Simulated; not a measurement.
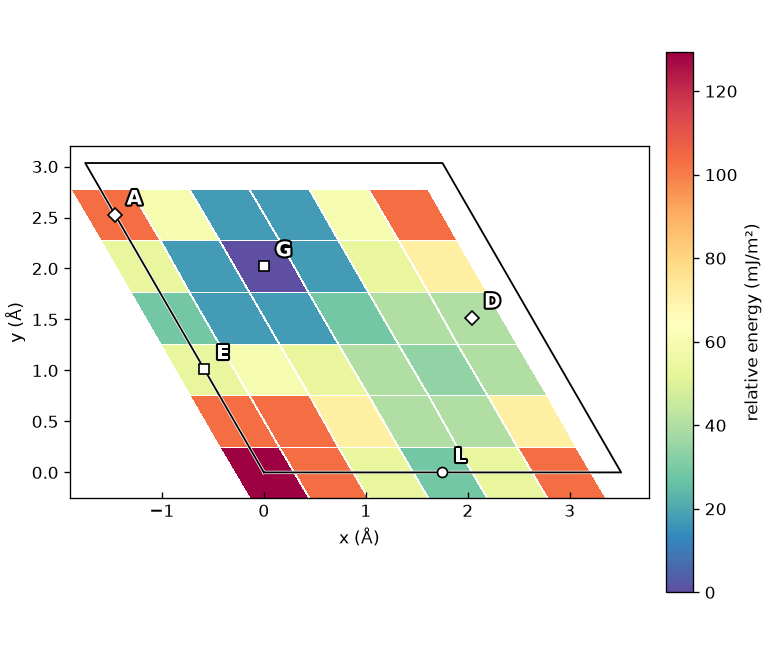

A bilayer of two Te₂Mo sheets (1H type), the upper one turned by 180 degrees about the normal (6 atoms in the cell). The upper layer of a bilayer is slid over the lower one; relaxed at each slide: nothing; the origin of the map has Te4 above Te3; the distance between the facing planes is held at 3.83 Å. Places are given modulo a cell vector. The map is drawn in real space over the plane of the slide. Grid: 6 × 6 points; 10 points were computed and 26 follow by symmetry. Energies are in mJ/m², from the lowest grid point. At a held distance the lowest stacking need not be the one that binds best once the distance relaxes. Level of theory: DFT PBE+D3(BJ), scalar-relativistic, plane waves, PAW. Settings: cutoff 420 eV, k-mesh 9×9×1, gaussian smearing 0.05 eV, no spin polarisation.

Drawn: one coloured cell a grid point, the outline of one cell of the plane, lettered points.

What kind of point is each of E, G: minimum, saddle, maximum or slope?

Answer. E: on a slope; G: minimum. (In these two coordinates alone; a stationary point may lie a little off the grid point.)

Rank the lettered points by energy, lowest first.

Answer. G (0 mJ/m²), L (29 mJ/m²), D (40 mJ/m²), E (53 mJ/m²), A (103 mJ/m²).

PAW datasets: the set soft_1.

Timing: the run behind this (6 atoms in its input) took 9.6 min of wall time on one thread of Arm Neoverse V1. Launch command: `dft run input.yaml --threads 1 --pin off --max-ram 3072MiB --backend cpu --events-out ev --progress --plain --runs-dir out`. The host was shared, so the time is rough. The program was a development build.
